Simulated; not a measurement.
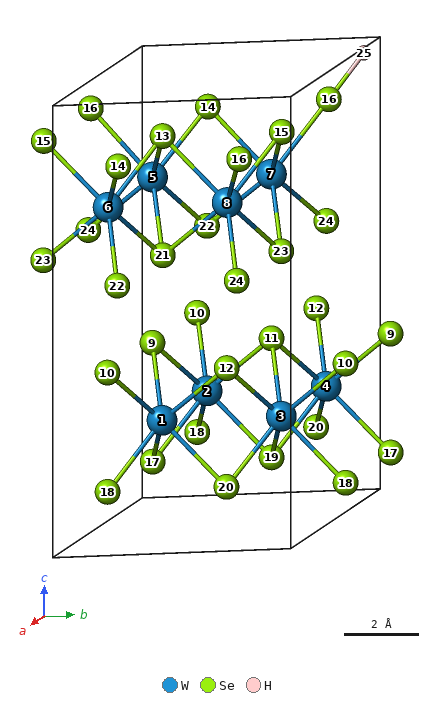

The input geometry (ball-and-stick view of the cell of the calculation, seen slightly off an axis; bonded neighbours outside the cell are drawn too; atoms are numbered from 1 in the order of the input). An atom can appear more than once, as a periodic image.

# Single-point calculation, with input and output: W8HSe16 (part 1 of 2)

System: W8HSe16 (defect cell, 25 atoms in the cell).
Method: DFT, PBE, dispersion d3bj, plane waves, PAW, no spin polarisation.

The structure derives from a Materials Project entry. Figures and captions count atoms from 1; the log counts them from 0 in places.

Input:
```yaml
crystal:
  lattice:
    - [3.2790405346, -5.6794648059, 0.0]
    - [3.2790405345, 5.6794648059, 0.0]
    - [0.0, 0.0, 12.7928277828]
  atoms:
    - { symbol: W, position: [0.6663403872, 0.3341977475, 0.2531777849] }
    - { symbol: W, position: [0.1654162475, 0.3348558731, 0.2521070126] }
    - { symbol: W, position: [0.6656291722, 0.8350701883, 0.2521080698] }
    - { symbol: W, position: [0.1653903414, 0.8351116345, 0.252107959] }
    - { symbol: W, position: [0.3298953282, 0.1676327349, 0.7503903324] }
    - { symbol: W, position: [0.8307228169, 0.1696007645, 0.7497504835] }
    - { symbol: W, position: [0.3323119318, 0.6679851033, 0.7469603961] }
    - { symbol: W, position: [0.8327107927, 0.6704775042, 0.7504103878] }
    - { symbol: Se, position: [0.3321451978, 0.1682010809, 0.3840152755] }
    - { symbol: Se, position: [0.8328906122, 0.1676117744, 0.3842514592] }
    - { symbol: Se, position: [0.3320733168, 0.6684129984, 0.3837626701] }
    - { symbol: Se, position: [0.8323119596, 0.6683722148, 0.3840180194] }
    - { symbol: Se, position: [0.6645119616, 0.3358477846, 0.8819778774] }
    - { symbol: Se, position: [0.16429685, 0.3376318776, 0.8809444159] }
    - { symbol: Se, position: [0.6626008948, 0.8360042642, 0.8809388941] }
    - { symbol: Se, position: [0.1572095419, 0.8432001912, 0.8860514339] }
    - { symbol: Se, position: [0.3337298274, 0.169592245, 0.1211302572] }
    - { symbol: Se, position: [0.8324793172, 0.1679985786, 0.1202481642] }
    - { symbol: Se, position: [0.3320441344, 0.6684469057, 0.1202935139] }
    - { symbol: Se, position: [0.8309069295, 0.6667988632, 0.1211242771] }
    - { symbol: Se, position: [0.6641516953, 0.3362455494, 0.6182513728] }
    - { symbol: Se, position: [0.1650059149, 0.3341214603, 0.6173358583] }
    - { symbol: Se, position: [0.6661694627, 0.8353200551, 0.6173386473] }
    - { symbol: Se, position: [0.1647677086, 0.8355685245, 0.6180443013] }
    - { symbol: H, position: [0.0503410279, -0.0497608123, -0.0273601207] }
  host:
    lattice:
      - [3.2790405345, 0.0, 0.0]
      - [-1.6395202673, 2.8397324029, 0.0]
      - [0.0, 0.0, 12.7928277828]
    atoms:
      - { symbol: W, position: [0.6666666667, 0.3333333333, 0.2500161501] }
      - { symbol: W, position: [0.3333333333, 0.6666666667, 0.7499838499] }
      - { symbol: Se, position: [0.3333333333, 0.6666666667, 0.3816760043] }
      - { symbol: Se, position: [0.6666666667, 0.3333333333, 0.8816432762] }
      - { symbol: Se, position: [0.3333333333, 0.6666666667, 0.1183567238] }
      - { symbol: Se, position: [0.6666666667, 0.3333333333, 0.6183239957] }
basis:
  xc_grid: 2
kpoints:
  mp_grid: { grid: [2, 2, 1], shift: [0.0, 0.0, 0.5] }
hamiltonian:
  xc: pbe
  dispersion: d3bj
  pseudopotentials: { kind: paw, source: dft }
scf:
  occupations: { method: gaussian, width: 0.01 }
output:
  forces: true
  eigenvalues: true
```

Hardware: 4 threads of Intel Xeon @ 2.50GHz (Skylake/Cascade Lake), 189 GiB of memory available, shared host.

Launched with:
```bash
dft run input.yaml --threads 4 --pin off --max-ram 10240MiB --backend cpu --events-out ev --progress --plain --runs-dir out
```

The program's output:
```
Engine: dft, x86_64-unknown-linux-gnu
Pseudopotentials: kind: paw
Pseudopotential: W, paw, valence charge 28, recommended cutoff 760 eV (normal), W.paw
Pseudopotential: Se, paw, valence charge 16, recommended cutoff 580 eV (normal), Se.paw
Pseudopotential: H, paw, valence charge 1, recommended cutoff 800 eV (normal), H.paw
Functional definition: PBE
  parameter kappa = 0.804
  parameter beta = 0.06672455060314922
  exchange = pbe_x(kappa = kappa, mu = beta*pi^2/3)
  correlation = pbe_c(beta = beta)
Crystal: 25 atoms, lattice volume = 476.487 Å³
Basis set: ecut = 800 eV, 24407 PW (Γ), exchange–correlation on 128×128×240 points (8 copies of the dense FFT grid, shifted against one another)
Bands: 289, of which v1, the nominal top of the filled ones, is band 241 counted from 1 (240 counted from 0)
Symmetry: 1 space group operations
Space group: P1 (ITA 1), of the structure as read, at distance tolerance 7.8e-5 Å
k-points: 4
Non-local potential: W, projectors of the file, l = 0: 3, l = 1: 3, l = 2: 2, l = 3: 3
Non-local potential: Se, projectors of the file, l = 0: 2, l = 1: 2, l = 2: 3, l = 3: 1
Non-local potential: H, projectors of the file, l = 0: 2, l = 1: 1, l = 2: 1
PAW form: soft (Blöchl's): semilocal exchange-correlation on the pseudo side does not see the compensation charge
PAW one-centre angular grid: W, 590 points (default); XC on 64 Gauss nodes
PAW one-centre angular grid: Se, 590 points (default); XC on 64 Gauss nodes
PAW one-centre angular grid: H, 110 points (default); XC on 64 Gauss nodes
Initial density: superposition of atomic densities (chi_scale 0.1, normalization cell, long waves kept (reshape's long-wave potential 0.06 eV rms))
Initial wavefunctions: pseudopotential atomic-orbital guess
Functional: x = pbe(κ = 0.804, μ = 0.2195149727645171), c = pbe(β = 0.06672455060314922)
SCF iter   1: F=—  HF=-230600.879137 eV  |F-HF|=—  |Δ(HF+E_count)|=         —  Δρ=4.48e-2  dr2=4.00e1  ethr=3.10e-3  ⟨swp⟩=6.0  Hψ=4211  notcnv=0
preconditioner: auto → LDOS  [metal: Δε(μ)=0.001 eV  Ē_g=9.646 eV  σ=0.010 eV  W_gap=0.05  n_scr=160 (ndim 8)  ℏωp=20.5 eV  f_vac=0.030  D(μ)=56.32/eV (n_scr^D=798)  β→1.0]
SCF iter   2: F=—  HF=-230595.968312 eV  |F-HF|=—  |Δ(HF+E_count)|=    4.91e0  Δρ=3.61e-2  dr2=1.08e1  ethr=3.10e-3  ⟨swp⟩=3.0  Hψ=1638  notcnv=0  defer=160
SCF iter   3: F=—  HF=-230595.841636 eV  |F-HF|=—  |Δ(HF+E_count)|=   1.27e-1  Δρ=2.76e-2  dr2=1.07e1  ethr=2.24e-3  ⟨swp⟩=4.2  Hψ=2380  notcnv=0  defer=164
SCF iter   4: F=—  HF=-230594.931538 eV  |F-HF|=—  |Δ(HF+E_count)|=   9.10e-1  Δρ=1.65e-2  dr2=3.76e0  ethr=2.23e-3  ⟨swp⟩=3.0  Hψ=2582  notcnv=0  defer=165
SCF iter   5: F=—  HF=-230594.671275 eV  |F-HF|=—  |Δ(HF+E_count)|=   2.60e-1  Δρ=1.34e-2  dr2=1.84e0  ethr=7.82e-4  ⟨swp⟩=3.0  Hψ=1237  notcnv=0  defer=165
SCF iter   6: F=—  HF=-230594.613078 eV  |F-HF|=—  |Δ(HF+E_count)|=   5.82e-2  Δρ=1.04e-2  dr2=9.82e-1  ethr=3.83e-4  ⟨swp⟩=3.0  Hψ=1314  notcnv=0  defer=165
SCF iter   7: F=—  HF=-230594.567089 eV  |F-HF|=—  |Δ(HF+E_count)|=   4.60e-2  Δρ=8.09e-3  dr2=6.29e-1  ethr=2.04e-4  ⟨swp⟩=2.5  Hψ=1281  notcnv=0  defer=165
SCF iter   8: F=—  HF=-230594.551303 eV  |F-HF|=—  |Δ(HF+E_count)|=   1.58e-2  Δρ=7.06e-3  dr2=4.67e-1  ethr=1.31e-4  ⟨swp⟩=2.2  Hψ=1289  notcnv=0  defer=165
SCF iter   9: F=—  HF=-230594.542429 eV  |F-HF|=—  |Δ(HF+E_count)|=   8.87e-3  Δρ=6.05e-3  dr2=3.67e-1  ethr=9.72e-5  ⟨swp⟩=2.5  Hψ=1198  notcnv=0  defer=165
SCF iter  10: F=—  HF=-230594.517667 eV  |F-HF|=—  |Δ(HF+E_count)|=   2.48e-2  Δρ=4.57e-3  dr2=1.99e-1  ethr=7.63e-5  ⟨swp⟩=4.0  Hψ=1375  notcnv=0  defer=165
SCF iter  11: F=—  HF=-230594.508827 eV  |F-HF|=—  |Δ(HF+E_count)|=   8.84e-3  Δρ=3.46e-3  dr2=1.14e-1  ethr=4.13e-5  ⟨swp⟩=3.8  Hψ=1561  notcnv=0  defer=165
SCF iter  12: F=—  HF=-230594.498684 eV  |F-HF|=—  |Δ(HF+E_count)|=   1.01e-2  Δρ=2.38e-3  dr2=6.33e-2  ethr=2.38e-5  ⟨swp⟩=3.8  Hψ=1545  notcnv=0  defer=165
SCF iter  13: F=—  HF=-230594.496406 eV  |F-HF|=—  |Δ(HF+E_count)|=   2.28e-3  Δρ=1.65e-3  dr2=3.53e-2  ethr=1.32e-5  ⟨swp⟩=3.8  Hψ=1290  notcnv=0  defer=165
SCF iter  14: F=—  HF=-230594.495470 eV  |F-HF|=—  |Δ(HF+E_count)|=   9.36e-4  Δρ=1.33e-3  dr2=2.74e-2  ethr=7.34e-6  ⟨swp⟩=3.8  Hψ=1478  notcnv=0  defer=165
SCF iter  15: F=—  HF=-230594.494179 eV  |F-HF|=—  |Δ(HF+E_count)|=   1.29e-3  Δρ=9.95e-4  dr2=1.49e-2  ethr=5.69e-6  ⟨swp⟩=3.0  Hψ=1231  notcnv=0  defer=165
SCF iter  16: F=—  HF=-230594.493998 eV  |F-HF|=—  |Δ(HF+E_count)|=   1.81e-4  Δρ=8.53e-4  dr2=1.05e-2  ethr=3.11e-6  ⟨swp⟩=2.2  Hψ=1125  notcnv=0  defer=165
SCF iter  17: F=—  HF=-230594.493722 eV  |F-HF|=—  |Δ(HF+E_count)|=   2.76e-4  Δρ=7.68e-4  dr2=7.71e-3  ethr=2.18e-6  ⟨swp⟩=2.0  Hψ=1494  notcnv=0  defer=165
SCF iter  18: F=—  HF=-230594.493400 eV  |F-HF|=—  |Δ(HF+E_count)|=   3.22e-4  Δρ=6.63e-4  dr2=5.33e-3  ethr=1.60e-6  ⟨swp⟩=2.0  Hψ=1060  notcnv=0  defer=165
SCF iter  19: F=—  HF=-230594.493122 eV  |F-HF|=—  |Δ(HF+E_count)|=   2.78e-4  Δρ=5.88e-4  dr2=3.81e-3  ethr=1.11e-6  ⟨swp⟩=2.0  Hψ=1109  notcnv=0  defer=165
SCF iter  20: F=—  HF=-230594.493021 eV  |F-HF|=—  |Δ(HF+E_count)|=   1.01e-4  Δρ=5.26e-4  dr2=2.86e-3  ethr=7.93e-7  ⟨swp⟩=2.0  Hψ=996  notcnv=0  defer=165
SCF iter  21: F=—  HF=-230594.492869 eV  |F-HF|=—  |Δ(HF+E_count)|=   1.53e-4  Δρ=4.70e-4  dr2=2.23e-3  ethr=5.94e-7  ⟨swp⟩=2.0  Hψ=1310  notcnv=0  defer=165
SCF iter  22: F=—  HF=-230594.492667 eV  |F-HF|=—  |Δ(HF+E_count)|=   2.01e-4  Δρ=3.84e-4  dr2=1.45e-3  ethr=4.64e-7  ⟨swp⟩=2.0  Hψ=1322  notcnv=0  defer=165
SCF iter  23: F=—  HF=-230594.492599 eV  |F-HF|=—  |Δ(HF+E_count)|=   6.82e-5  Δρ=3.47e-4  dr2=1.09e-3  ethr=3.01e-7  ⟨swp⟩=2.0  Hψ=1218  notcnv=0  defer=165
SCF iter  24: F=—  HF=-230594.492571 eV  |F-HF|=—  |Δ(HF+E_count)|=   2.78e-5  Δρ=3.26e-4  dr2=9.89e-4  ethr=2.28e-7  ⟨swp⟩=2.0  Hψ=1158  notcnv=0  defer=165
SCF iter  25: F=—  HF=-230594.492526 eV  |F-HF|=—  |Δ(HF+E_count)|=   4.56e-5  Δρ=2.99e-4  dr2=8.09e-4  ethr=2.06e-7  ⟨swp⟩=2.0  Hψ=1163  notcnv=0  defer=165
SCF iter  26: F=—  HF=-230594.492559 eV  |F-HF|=—  |Δ(HF+E_count)|=   3.35e-5  Δρ=2.73e-4  dr2=6.06e-4  ethr=1.68e-7  ⟨swp⟩=2.0  Hψ=1218  notcnv=0  defer=165
SCF iter  27: F=—  HF=-230594.492510 eV  |F-HF|=—  |Δ(HF+E_count)|=   4.87e-5  Δρ=2.51e-4  dr2=5.33e-4  ethr=1.26e-7  ⟨swp⟩=1.8  Hψ=1162  notcnv=0  defer=165
SCF iter  28: F=—  HF=-230594.492505 eV  |F-HF|=—  |Δ(HF+E_count)|=   5.39e-6  Δρ=2.31e-4  dr2=4.30e-4  ethr=1.11e-7  ⟨swp⟩=2.0  Hψ=1217  notcnv=0  defer=165
SCF iter  29: F=—  HF=-230594.492506 eV  |F-HF|=—  |Δ(HF+E_count)|=   9.55e-7  Δρ=1.95e-4  dr2=3.22e-4  ethr=8.94e-8  ⟨swp⟩=2.0  Hψ=1217  notcnv=0  defer=165
SCF iter  30: F=—  HF=-230594.492461 eV  |F-HF|=—  |Δ(HF+E_count)|=   4.53e-5  Δρ=1.64e-4  dr2=2.32e-4  ethr=6.68e-8  ⟨swp⟩=2.0  Hψ=1506  notcnv=0  defer=165
SCF iter  31: F=—  HF=-230594.492437 eV  |F-HF|=—  |Δ(HF+E_count)|=   2.34e-5  Δρ=1.40e-4  dr2=1.89e-4  ethr=4.82e-8  ⟨swp⟩=2.0  Hψ=1498  notcnv=0  defer=165
SCF iter  32: F=—  HF=-230594.492404 eV  |F-HF|=—  |Δ(HF+E_count)|=   3.35e-5  Δρ=1.14e-4  dr2=1.49e-4  ethr=3.93e-8  ⟨swp⟩=2.0  Hψ=1218  notcnv=0  defer=165
SCF iter  33: F=—  HF=-230594.492399 eV  |F-HF|=—  |Δ(HF+E_count)|=   5.31e-6  Δρ=9.58e-5  dr2=1.21e-4  ethr=3.09e-8  ⟨swp⟩=2.0  Hψ=1196  notcnv=0  defer=165
SCF iter  34: F=—  HF=-230594.492423 eV  |F-HF|=—  |Δ(HF+E_count)|=   2.48e-5  Δρ=8.65e-5  dr2=1.07e-4  ethr=2.51e-8  ⟨swp⟩=2.0  Hψ=1157  notcnv=0  defer=165
SCF iter  35: F=—  HF=-230594.492413 eV  |F-HF|=—  |Δ(HF+E_count)|=   9.97e-6  Δρ=6.77e-5  dr2=6.97e-5  ethr=2.23e-8  ⟨swp⟩=2.0  Hψ=1246  notcnv=0  defer=165
SCF iter  36: F=—  HF=-230594.493109 eV  |F-HF|=—  |Δ(HF+E_count)|=   6.95e-4  Δρ=5.55e-5  dr2=4.33e-5  ethr=1.45e-8  ⟨swp⟩=1.0  Hψ=1156  notcnv=0  defer=165
SCF iter  37: F=—  HF=-230594.493110 eV  |F-HF|=—  |Δ(HF+E_count)|=   1.08e-6  Δρ=5.02e-5  dr2=3.52e-5  ethr=9.00e-9  ⟨swp⟩=2.0  Hψ=1506  notcnv=0  defer=165
SCF iter  38: F=—  HF=-230594.493107 eV  |F-HF|=—  |Δ(HF+E_count)|=   2.59e-6  Δρ=3.74e-5  dr2=1.23e-5  ethr=7.31e-9  ⟨swp⟩=2.0  Hψ=1218  notcnv=0  defer=165
SCF iter  39: F=—  HF=-230594.493107 eV  |F-HF|=—  |Δ(HF+E_count)|=   1.81e-7  Δρ=2.77e-5  dr2=6.67e-6  ethr=2.55e-9  ⟨swp⟩=2.0  Hψ=1553  notcnv=0  defer=165
SCF iter  40: F=—  HF=-230594.493107 eV  |F-HF|=—  |Δ(HF+E_count)|=   1.99e-7  Δρ=2.28e-5  dr2=5.50e-6  ethr=1.39e-9  ⟨swp⟩=2.0  Hψ=1143  notcnv=0  defer=165
SCF iter  41: F=—  HF=-230594.493107 eV  |F-HF|=—  |Δ(HF+E_count)|=   1.52e-7  Δρ=1.85e-5  dr2=3.72e-6  ethr=1.14e-9  ⟨swp⟩=2.0  Hψ=1217  notcnv=0  defer=165
SCF iter  42: F=—  HF=-230594.493107 eV  |F-HF|=—  |Δ(HF+E_count)|=   8.64e-8  Δρ=1.56e-5  dr2=2.85e-6  ethr=7.74e-10  ⟨swp⟩=2.0  Hψ=1502  notcnv=0  defer=165
SCF iter  43: F=—  HF=-230594.493107 eV  |F-HF|=—  |Δ(HF+E_count)|=   3.37e-7  Δρ=1.01e-5  dr2=1.02e-6  ethr=5.91e-10  ⟨swp⟩=2.0  Hψ=1506  notcnv=0  defer=165
SCF iter  44: F=—  HF=-230594.493107 eV  |F-HF|=—  |Δ(HF+E_count)|=   5.47e-8  Δρ=7.77e-6  dr2=5.75e-7  ethr=2.12e-10  ⟨swp⟩=2.0  Hψ=1218  notcnv=0  defer=165
SCF iter  45: F=—  HF=-230594.493107 eV  |F-HF|=—  |Δ(HF+E_count)|=   8.91e-9  Δρ=6.05e-6  dr2=3.25e-7  ethr=1.20e-10  ⟨swp⟩=2.0  Hψ=1177  notcnv=0  defer=165
SCF iter  46: F=—  HF=-230594.493107 eV  |F-HF|=—  |Δ(HF+E_count)|=   7.60e-9  Δρ=4.75e-6  dr2=2.19e-7  ethr=6.75e-11  ⟨swp⟩=2.0  Hψ=1262  notcnv=0  defer=165
SCF iter  47: F=—  HF=-230594.493107 eV  |F-HF|=—  |Δ(HF+E_count)|=   6.00e-9  Δρ=4.13e-6  dr2=1.75e-7  ethr=4.55e-11  ⟨swp⟩=2.0  Hψ=1182  notcnv=0  defer=165
SCF iter  48: F=—  HF=-230594.493107 eV  |F-HF|=—  |Δ(HF+E_count)|=   6.81e-9  Δρ=3.52e-6  dr2=1.29e-7  ethr=3.65e-11  ⟨swp⟩=2.0  Hψ=1490  notcnv=0  defer=165
SCF iter  49: F=—  HF=-230594.493107 eV  |F-HF|=—  |Δ(HF+E_count)|=   3.67e-9  Δρ=3.07e-6  dr2=1.16e-7  ethr=2.08e-11  ⟨swp⟩=11.2  Hψ=5527  notcnv=0
SCF iter  50: F=-230594.493107 eV  HF=-230594.493107 eV  |F-HF|=5.50e-8  |Δ(HF+E_count)|=   9.23e-9  Δρ=2.26e-6  dr2=6.48e-8  ethr=2.08e-11  ⟨swp⟩=2.0  Hψ=3441  notcnv=0
SCF 1 converged in 50 iterations: F = -230594.493107 eV  dr2 = 6.48e-8
  greatest PAW one-centre occupation: 0.998 electrons in one spin orbital (limit 2), on the W atom at site 5 (counted from 0), in its partial waves of l = 3
```

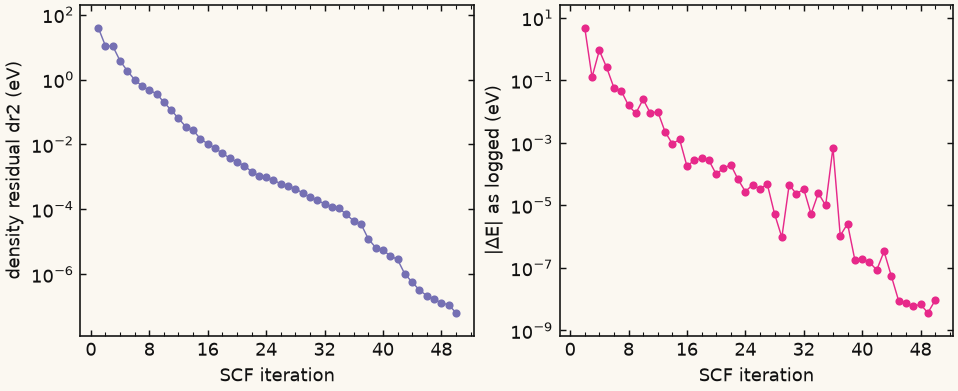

Convergence of the self-consistent field: density residual dr2 and size of the energy change against the SCF iteration. The residual falls at every step.

```
SCF converged after 50 iterations
Free energy (F): -230594.493107 eV
Harris-Foulkes:  -230594.493107 eV  (|F-HF|=5.50e-8)
Internal energy: -230594.490287 eV  (E = F + TS)
E sigma→0 (E₀):  -230594.491697 eV
Entropy (-TS):   -0.002820 eV (-0.113 meV/atom)
Fermi energy:    15.889768 eV
--- Per-component energies (eV) ---
  E_band       = -7302.652246
  E_kinetic    = 9012.223429
  E_local      = -134196.154087  (includes V_loc(G=0)·N_el)
  E_nonlocal   = 3039.129838
  E_hartree    = 49103.456059
  E_xc         = -4773.762182
  E_vxc        = -4322.544316  (∫ρ·V_xc dr)
  E_paw        = -85454.326483  (= ΣΔE_a)
  E_vpaw       = 20957.790811  (= ΣTr[D̂ρ^β])
  E_aug_tail   = -0.001202  (compensation charges beyond the density's cutoff)
  E_ewald      = -67313.483643
  E_disp       = -11.572016  (pairwise vdW)
  E_smearing   = -0.002820  (= −TS)
  E_closure    = -0.000000  (closes the sum)
  Σ components = -230594.493107   (vs F -230594.493107, Δ=0.00e0)
```

Timing: the run behind this (25 atoms in its input) took 3 min on 4 threads of Intel Xeon at 2.5 GHz (Skylake/Cascade Lake). The machine was shared, so the time is rough. The program was a development build.
